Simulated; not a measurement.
## Run report: Ti, geometry relaxation (part 1 of 2)

System: Ti (P6₃/mmc, 14 atoms in the cell).
Method: DFT PBE, scalar-relativistic, plane waves, PAW, no spin polarisation.

The structure derives from an entry of the Crystallography Open Database. It belongs to a series of runs on one base structure; here: film's bulk on the substrate's plane, third vector and atoms relaxed.

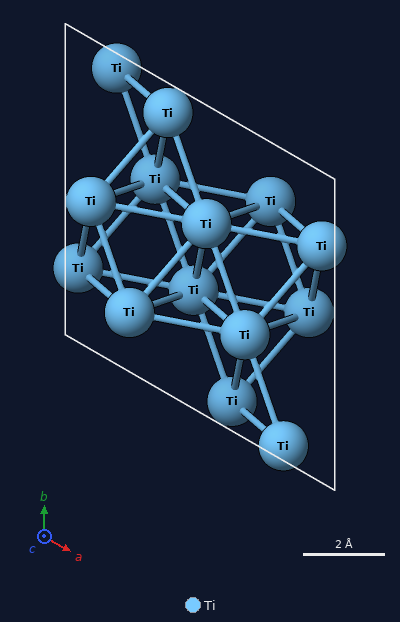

Fig. 1: The starting structure (ball-and-stick view of the cell of the calculation, along the c axis). Near neighbours in the crystal (not all of them lie inside the picture): Ti has 12 Ti at 2.88 to 2.92 Å.

**Input file**
```yaml
crystal:
  lattice:
    - [7.7354122101, 0.0, 0.0]
    - [-3.8677061051, 6.6990634827, 0.0]
    - [0.0, 0.0, 4.6787972903]
  atoms:
    - { symbol: Ti, position: [0.3333333333, 0.6666666667, 0.25] }
    - { symbol: Ti, position: [0.7619047619, 0.8095238095, 0.25] }
    - { symbol: Ti, position: [0.4761904762, 0.380952381, 0.25] }
    - { symbol: Ti, position: [0.9047619048, 0.5238095238, 0.25] }
    - { symbol: Ti, position: [0.1904761905, 0.9523809524, 0.25] }
    - { symbol: Ti, position: [0.619047619, 0.0952380952, 0.25] }
    - { symbol: Ti, position: [0.0476190476, 0.2380952381, 0.25] }
    - { symbol: Ti, position: [0.0952380952, 0.4761904762, 0.75] }
    - { symbol: Ti, position: [0.5238095238, 0.619047619, 0.75] }
    - { symbol: Ti, position: [0.2380952381, 0.1904761905, 0.75] }
    - { symbol: Ti, position: [0.6666666667, 0.3333333333, 0.75] }
    - { symbol: Ti, position: [0.9523809524, 0.7619047619, 0.75] }
    - { symbol: Ti, position: [0.380952381, 0.9047619048, 0.75] }
    - { symbol: Ti, position: [0.8095238095, 0.0476190476, 0.75] }
basis:
  ecutwfc: 420
kpoints:
  mp_grid: { grid: [6, 6, 8] }
hamiltonian:
  xc: pbe
scf:
  occupations: { method: gaussian, width: 0.1 }
output:
  forces: true
  stress: true
  eigenvalues: true
relax:
  adjacent_minimum: "off"
  f_tol: 0.01
  max_steps: 50
  cell: { fix: [a, b, gamma], stress_tol: 0.1 }
```

Launch command:
```bash
dft run input.yaml --threads 8 --pin off --max-ram 20480MiB --backend cpu --events-out ev --progress --plain --runs-dir out
```

**Output**
```
Engine: dft, x86_64-unknown-linux-gnu
Pseudopotentials: kind: paw
Pseudopotential: Ti, paw, valence charge 12, recommended cutoff 420 eV (normal), Ti.paw
Functional definition: PBE
  parameter kappa = 0.804
  parameter beta = 0.06672455060314922
  exchange = pbe_x(kappa = kappa, mu = beta*pi^2/3)
  correlation = pbe_c(beta = beta)
Crystal: 14 atoms, lattice volume = 242.455 Å³
Basis set: ecut = 420 eV, 4701 PW (Γ), exchange–correlation on 108×108×64 points (8 copies of the dense FFT grid, shifted against one another)
Bands: 101, of which v1, the nominal top of the filled ones, is band 84 counted from 1 (83 counted from 0)
Symmetry: 84 space group operations
Space group: P63/mmc (ITA 194), of the structure as read, at distance tolerance 6.2e-5 Å
k-points: 40 of 288
Non-local potential: Ti, projectors of the file, l = 0: 3, l = 1: 2, l = 2: 3, l = 3: 1
PAW form: soft (Blöchl's): semilocal exchange-correlation on the pseudo side does not see the compensation charge
PAW one-centre angular grid: Ti, 590 points (default); XC on 64 Gauss nodes
Initial density: superposition of atomic densities (neutral atoms: chi_scale 0, normalization atom), corrected by the library's trained network
Initial wavefunctions: pseudopotential atomic-orbital guess
Functional: x = pbe(κ = 0.804, μ = 0.2195149727645171), c = pbe(β = 0.06672455060314922)
SCF iter   1: F=—  HF=-34995.363416 eV  |F-HF|=—  |Δ(HF+E_count)|=         —  Δρ=4.78e-3  dr2=2.45e-2  ethr=1.77e-3  ⟨swp⟩=6.9  Hψ=15818  notcnv=0
preconditioner: auto → Kerker (q_TF=auto, 2.566 Å⁻¹)  [metal: Δε(μ)=0.008 eV  Ē_g=2.364 eV  σ=0.100 eV  W_gap=0.04  n_scr=68 (ndim 8)  ℏωp=17.8 eV  f_vac=0.000  D(μ)=14.05/eV (n_scr^D=136)]
SCF iter   2: F=—  HF=-34995.359914 eV  |F-HF|=—  |Δ(HF+E_count)|=   3.50e-3  Δρ=2.49e-3  dr2=7.31e-3  ethr=1.46e-5  ⟨swp⟩=2.1  Hψ=5598  notcnv=0  defer=2
SCF iter   3: F=—  HF=-34995.361138 eV  |F-HF|=—  |Δ(HF+E_count)|=   1.22e-3  Δρ=4.42e-4  dr2=2.37e-4  ethr=4.35e-6  ⟨swp⟩=2.4  Hψ=5859  notcnv=0  defer=2
SCF iter   4: F=—  HF=-34995.361224 eV  |F-HF|=—  |Δ(HF+E_count)|=   8.64e-5  Δρ=1.04e-4  dr2=2.41e-5  ethr=1.41e-7  ⟨swp⟩=3.0  Hψ=7785  notcnv=0  defer=2
SCF iter   5: F=—  HF=-34995.361360 eV  |F-HF|=—  |Δ(HF+E_count)|=   1.36e-4  Δρ=2.87e-5  dr2=1.25e-6  ethr=1.43e-8  ⟨swp⟩=3.0  Hψ=8070  notcnv=0  defer=2
SCF iter   6: F=-34995.361360 eV  HF=-34995.361360 eV  |F-HF|=1.15e-8  |Δ(HF+E_count)|=   1.14e-7  Δρ=5.81e-6  dr2=3.71e-8  ethr=5.95e-11  ⟨swp⟩=7.1  Hψ=16971  notcnv=0
SCF 1 converged in 6 iterations: F = -34995.361360 eV  dr2 = 3.71e-8
  greatest PAW one-centre occupation: 0.999 electrons in one spin orbital (limit 2), on the Ti atom at site 13 (counted from 0), in its partial waves of l = 0
relax step   1: F+E_penalty+E_count = -34995.36136040 eV  Δ(F+E_penalty+E_count) = +0.000e0 eV  max|allowed force component| = 2.894e-17 eV/Å  Δτ_max = 0.0000 Å  P = +0.487 GPa  Ω = 242.455 Å³  fix = [a, b, gamma]  reactions: a +0.884, b +0.884 GPa  (6 SCF iters, dr2 threshold 1.00e-7 eV, accepted)
Crystal: 14 atoms, lattice volume = 241.767 Å³
Initial density: handed on by an earlier stage of this run
Initial wavefunctions: those handed on with the density
iter 1 solved again at ethr=1.67e-8 eV; its pass at ethr=3.10e-3 eV (dr2=2.81e-5 eV) is discarded
SCF iter   1: F=—  HF=-34995.361462 eV  |F-HF|=—  |Δ(HF+E_count)|=         —  Δρ=1.42e-4  dr2=3.58e-5  ethr=1.67e-8  ⟨swp⟩=4.5  Hψ=19679  notcnv=0
preconditioner: auto → Kerker (q_TF=auto, 2.568 Å⁻¹)  [metal: Δε(μ)=0.017 eV  Ē_g=2.363 eV  σ=0.100 eV  W_gap=0.09  n_scr=68 (ndim 8)  ℏωp=17.9 eV  f_vac=0.000  D(μ)=14.42/eV (n_scr^D=154)]
SCF iter   2: F=—  HF=-34995.361603 eV  |F-HF|=—  |Δ(HF+E_count)|=   1.41e-4  Δρ=7.69e-5  dr2=9.19e-6  ethr=1.67e-8  ⟨swp⟩=2.0  Hψ=4998  notcnv=0
SCF iter   3: F=—  HF=-34995.361605 eV  |F-HF|=—  |Δ(HF+E_count)|=   1.17e-6  Δρ=1.50e-5  dr2=5.02e-7  ethr=5.47e-9  ⟨swp⟩=2.0  Hψ=5011  notcnv=0
iter 4 did not close the SCF: its close was put off for the readings that it lacked (scf_convergence_deferred on its scf_iter line)
SCF iter   4: F=-34995.361605 eV  HF=-34995.361605 eV  |F-HF|=3.62e-9  |Δ(HF+E_count)|=   5.93e-8  Δρ=3.55e-6  dr2=2.77e-8  ethr=2.99e-10  ⟨swp⟩=2.0  Hψ=5008  notcnv=0
iter 5 did not close the SCF: its close was put off for the readings that it lacked (scf_convergence_deferred on its scf_iter line)
SCF iter   5: F=-34995.361605 eV  HF=-34995.361605 eV  |F-HF|=4.44e-10  |Δ(HF+E_count)|=  4.58e-10  Δρ=7.90e-7  dr2=1.14e-9  ethr=1.65e-11  ⟨swp⟩=2.0  Hψ=5142  notcnv=0
SCF iter   6: F=-34995.361605 eV  HF=-34995.361605 eV  |F-HF|=0.00e0  |Δ(HF+E_count)|=  1.82e-10  Δρ=1.38e-7  dr2=3.46e-11  ethr=1.00e-12  ⟨swp⟩=1.0  Hψ=12362  notcnv=0
the search or the solves at the SCF's close seem to have found levels that the self-consistency loop had missed (the run counts 1). By its estimate they hold under 1e-12 electrons; where the run keeps them, the occupations were computed again with them
SCF 2 converged in 6 iterations: F = -34995.361605 eV  dr2 = 3.46e-11
relax step   2: F+E_penalty+E_count = -34995.36160453 eV  Δ(F+E_penalty+E_count) = -2.441e-4 eV  max|allowed force component| = 1.685e-17 eV/Å  Δτ_max = 0.0000 Å  P = +0.812 GPa  Ω = 241.767 Å³  energy of the carried Pulay correction = +6.494e-5 eV  fix = [a, b, gamma]  reactions: a +1.107, b +1.107 GPa  (6 SCF iters, dr2 threshold 2.33e-7 eV, accepted)
Crystal: 14 atoms, lattice volume = 242.057 Å³
iter 1 solved again at ethr=3.01e-9 eV; its pass at ethr=3.10e-3 eV (dr2=5.05e-6 eV) is discarded
SCF iter   1: F=—  HF=-34995.361613 eV  |F-HF|=—  |Δ(HF+E_count)|=         —  Δρ=5.98e-5  dr2=6.32e-6  ethr=3.01e-9  ⟨swp⟩=4.4  Hψ=19537  notcnv=0
preconditioner: auto → Kerker (q_TF=auto, 2.567 Å⁻¹)  [metal: Δε(μ)=0.014 eV  Ē_g=2.360 eV  σ=0.100 eV  W_gap=0.08  n_scr=68 (ndim 8)  ℏωp=17.9 eV  f_vac=0.000  D(μ)=14.40/eV (n_scr^D=154)]
SCF iter   2: F=—  HF=-34995.361777 eV  |F-HF|=—  |Δ(HF+E_count)|=   1.65e-4  Δρ=3.20e-5  dr2=1.60e-6  ethr=3.01e-9  ⟨swp⟩=2.0  Hψ=5010  notcnv=0
iter 3 did not close the SCF: its close was put off for the readings that it lacked (scf_convergence_deferred on its scf_iter line)
SCF iter   3: F=-34995.361778 eV  HF=-34995.361778 eV  |F-HF|=2.27e-8  |Δ(HF+E_count)|=   2.27e-7  Δρ=6.51e-6  dr2=9.28e-8  ethr=9.51e-10  ⟨swp⟩=2.0  Hψ=5014  notcnv=0
iter 4 did not close the SCF: its close was put off for the readings that it lacked (scf_convergence_deferred on its scf_iter line)
SCF iter   4: F=-34995.361778 eV  HF=-34995.361778 eV  |F-HF|=5.09e-10  |Δ(HF+E_count)|=   1.08e-8  Δρ=1.49e-6  dr2=4.98e-9  ethr=5.52e-11  ⟨swp⟩=2.0  Hψ=5003  notcnv=0
iter 5 did not close the SCF: its close was put off for the readings that it lacked (scf_convergence_deferred on its scf_iter line)
SCF iter   5: F=-34995.361778 eV  HF=-34995.361778 eV  |F-HF|=1.02e-10  |Δ(HF+E_count)|=  2.91e-11  Δρ=3.48e-7  dr2=2.04e-10  ethr=2.97e-12  ⟨swp⟩=2.0  Hψ=5140  notcnv=0
SCF iter   6: F=-34995.361778 eV  HF=-34995.361778 eV  |F-HF|=7.28e-12  |Δ(HF+E_count)|=  4.37e-11  Δρ=6.60e-8  dr2=8.02e-12  ethr=1.00e-12  ⟨swp⟩=1.0  Hψ=8240  notcnv=0
SCF 3 converged in 6 iterations: F = -34995.361778 eV  dr2 = 8.02e-12
relax step   3: F+E_penalty+E_count = -34995.36177759 eV  Δ(F+E_penalty+E_count) = -1.731e-4 eV  max|allowed force component| = 1.636e-17 eV/Å  Δτ_max = 0.0000 Å  P = +0.675 GPa  Ω = 242.057 Å³  energy of the carried Pulay correction = +3.757e-5 eV  fix = [a, b, gamma]  reactions: a +1.012, b +1.012 GPa  (6 SCF iters, dr2 threshold 1.23e-7 eV, accepted)
Initial wavefunctions: pseudopotential atomic-orbital guess (no wavefunctions were taken with the density)
iter 1 solved again at ethr=5.90e-7 eV; its pass at ethr=3.10e-3 eV (dr2=9.91e-4 eV) is discarded
SCF iter   1: F=—  HF=-34995.361548 eV  |F-HF|=—  |Δ(HF+E_count)|=         —  Δρ=2.17e-6  dr2=1.82e-9  ethr=5.90e-7  ⟨swp⟩=3.5  Hψ=24668  notcnv=0
eigensolver tolerance schedule: the retry pair's looser diagonalisation over-reported the residual by 543476.31 of it (diagonalisation noise at an unbounded share of the residual, at the tolerance the schedule requests for it); recorded, not acted on — ethr = c·dr2/N_el stays at c = 1.0e-1
SCF iter   2: F=—  HF=-34995.361742 eV  |F-HF|=—  |Δ(HF+E_count)|=   1.94e-4  Δρ=1.13e-6  dr2=5.91e-10  ethr=1.09e-12  ⟨swp⟩=3.8  Hψ=9788  notcnv=0
iter 3 did not close the SCF: its close was put off for the readings that it lacked (scf_convergence_deferred on its scf_iter line)
SCF iter   3: F=-34995.361742 eV  HF=-34995.361742 eV  |F-HF|=4.37e-11  |Δ(HF+E_count)|=  9.46e-11  Δρ=5.35e-7  dr2=1.37e-10  ethr=1.00e-12  ⟨swp⟩=1.0  Hψ=4040  notcnv=0
iter 4 did not close the SCF: its close was put off for the readings that it lacked (scf_convergence_deferred on its scf_iter line)
SCF iter   4: F=-34995.361742 eV  HF=-34995.361742 eV  |F-HF|=1.46e-11  |Δ(HF+E_count)|=  6.55e-11  Δρ=5.71e-8  dr2=1.48e-12  ethr=1.00e-12  ⟨swp⟩=1.0  Hψ=4040  notcnv=0
iter 5 did not close the SCF: its close was put off for the readings that it lacked (scf_convergence_deferred on its scf_iter line)
SCF iter   5: F=-34995.361742 eV  HF=-34995.361742 eV  |F-HF|=7.28e-12  |Δ(HF+E_count)|=    0.00e0  Δρ=8.06e-9  dr2=9.17e-14  ethr=1.00e-12  ⟨swp⟩=1.0  Hψ=4040  notcnv=0
iter 6 did not close the SCF: its close was put off for the readings that it lacked (scf_convergence_deferred on its scf_iter line)
SCF iter   6: F=-34995.361742 eV  HF=-34995.361742 eV  |F-HF|=7.28e-12  |Δ(HF+E_count)|=    0.00e0  Δρ=3.09e-9  dr2=1.91e-14  ethr=1.00e-12  ⟨swp⟩=1.0  Hψ=4040  notcnv=0
SCF iter   7: F=-34995.361742 eV  HF=-34995.361742 eV  |F-HF|=7.28e-12  |Δ(HF+E_count)|=    0.00e0  Δρ=1.04e-9  dr2=9.92e-16  ethr=1.00e-12  ⟨swp⟩=1.8  Hψ=8512  notcnv=0
SCF 4 converged in 7 iterations: F = -34995.361742 eV  dr2 = 9.92e-16
relax step   4: F+E_penalty+E_count = -34995.36174182 eV  Δ(F+E_penalty+E_count) = +3.577e-5 eV  max|allowed force component| = 1.600e-17 eV/Å  Δτ_max = 0.0000 Å  P = +0.675 GPa  Ω = 242.057 Å³  fix = [a, b, gamma]  reactions: a +1.012, b +1.012 GPa  stress off target by 1.89e-4 GPa on what of the cell is left free  SCF on the basis re-selected at this cell (its energy is not comparable with the rows above)  (7 SCF iters)
```

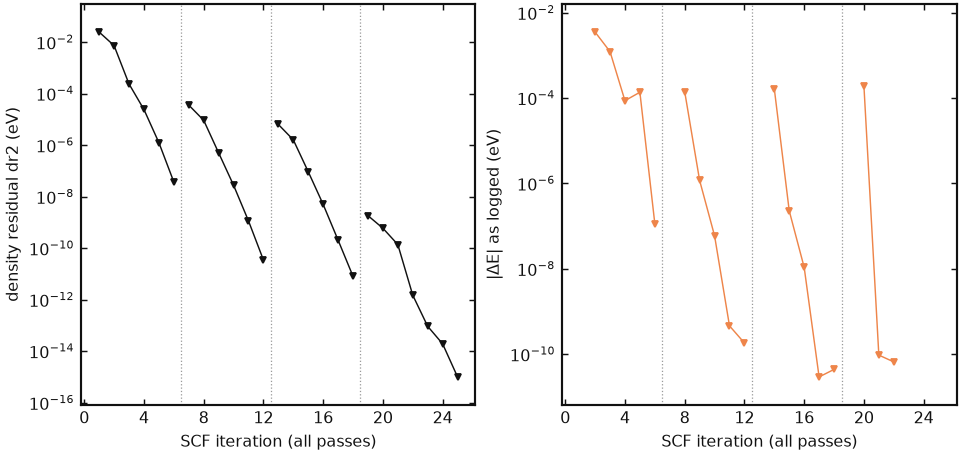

Fig. 2: Convergence of the self-consistent field: density residual dr2 and size of the energy change against the SCF iteration. The dotted lines part the SCF passes of the relaxation: geometry steps, rejected trials and re-solves on a re-selected basis. The passes take 6, 6, 6 and 7 iterations.

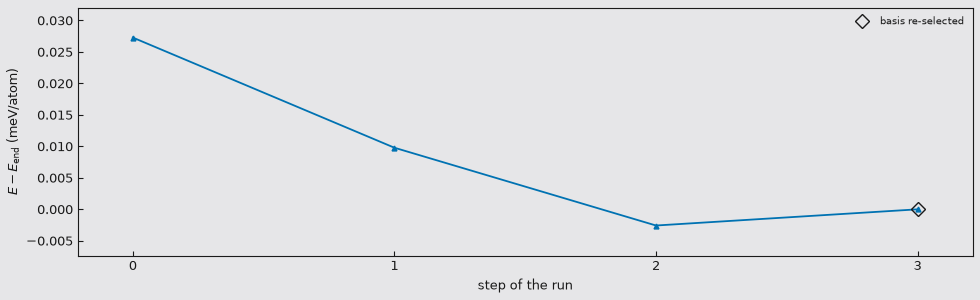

Fig. 3: Progress of the relaxation, step by step (the first geometry is step 0 here and step 1 in the log). No atom moves by more than 0.005 Å relative to the cell. Over 2 geometry steps the energy falls by next to nothing (0.0 meV per atom). All forces vanish by symmetry, so only the cell relaxes. The pressure goes from 0.49 to 0.67 GPa. A last SCF at the same geometry on a re-selected plane-wave basis shifts the energy by +0.0 meV per atom.

```
basis re-selected at this cell: Δ(F+E_penalty+E_count) = +3.577e-5 eV, ΔP = +0.000 GPa vs the last step (what re-selecting the basis moved, of the pressure what is left beyond the Pulay correction that the steps carried, after the strain that the cell walked since its last selection, with what the two solves' SCF thresholds leave and, on support functions, any second-order correction that the steps lacked; it is no measure of the basis error at this ecutwfc). This SCF's stress stands 1.89e-4 GPa from its target on what of the cell is left free (relax.cell.stress_tol is 1.00e-1 GPa) and its largest allowed force component is 1.60e-17 eV/Å (relax.f_tol is 1.00e-2 eV/Å): within both
SCF converged after 7 iterations
Free energy (F): -34995.361742 eV
Harris-Foulkes:  -34995.361742 eV  (|F-HF|=7.28e-12)
Internal energy: -34995.289748 eV  (E = F + TS)
E sigma→0 (E₀):  -34995.325745 eV
Entropy (-TS):   -0.071994 eV (-5.142 meV/atom)
Fermi energy:    13.462054 eV
--- Per-component energies (eV) ---
  E_band       = -2191.542663
  E_kinetic    = 3814.686760
  E_local      = -11342.225373  (includes V_loc(G=0)·N_el)
  E_nonlocal   = 112.457616
  E_hartree    = 4661.771535
  E_xc         = -1365.165946
  E_vxc        = -1707.955182  (∫ρ·V_xc dr)
  E_paw        = -14665.975463  (= ΣΔE_a)
  E_vpaw       = -2392.051130  (= ΣTr[D̂ρ^β])
  E_aug_tail   = 0.001573  (compensation charges beyond the density's cutoff)
  E_ewald      = -16210.840451
  E_smearing   = -0.071994  (= −TS)
  E_closure    = -0.000000  (closes the sum)
  Σ components = -34995.361742   (vs F -34995.361742, Δ=0.00e0)
--- Forces (eV/Å), atoms counted from 1 ---
  atom   1  Ti     0.00000000     0.00000000    -0.00000000
  atom   2  Ti    -0.00000000     0.00000000    -0.00000000
  atom   3  Ti     0.00000000     0.00000000    -0.00000000
  atom   4  Ti    -0.00000000     0.00000000    -0.00000000
  atom   5  Ti     0.00000000     0.00000000    -0.00000000
  atom   6  Ti    -0.00000000     0.00000000    -0.00000000
  atom   7  Ti     0.00000000     0.00000000    -0.00000000
  atom   8  Ti    -0.00000000    -0.00000000     0.00000000
  atom   9  Ti    -0.00000000     0.00000000     0.00000000
  atom  10  Ti     0.00000000     0.00000000     0.00000000
  atom  11  Ti    -0.00000000    -0.00000000     0.00000000
  atom  12  Ti    -0.00000000    -0.00000000     0.00000000
  atom  13  Ti    -0.00000000     0.00000000     0.00000000
  atom  14  Ti    -0.00000000    -0.00000000     0.00000000
  max |Σ_I F_I| component: 5.35e-17 eV/Å
```

The PBE cell relaxation behind this (14 atoms in its input) needed 37 s on 8 threads of Intel Xeon Platinum 8488C (Sapphire Rapids), with a peak memory of 1.9 GiB. The host was shared, so the time is rough. The program was a development build.
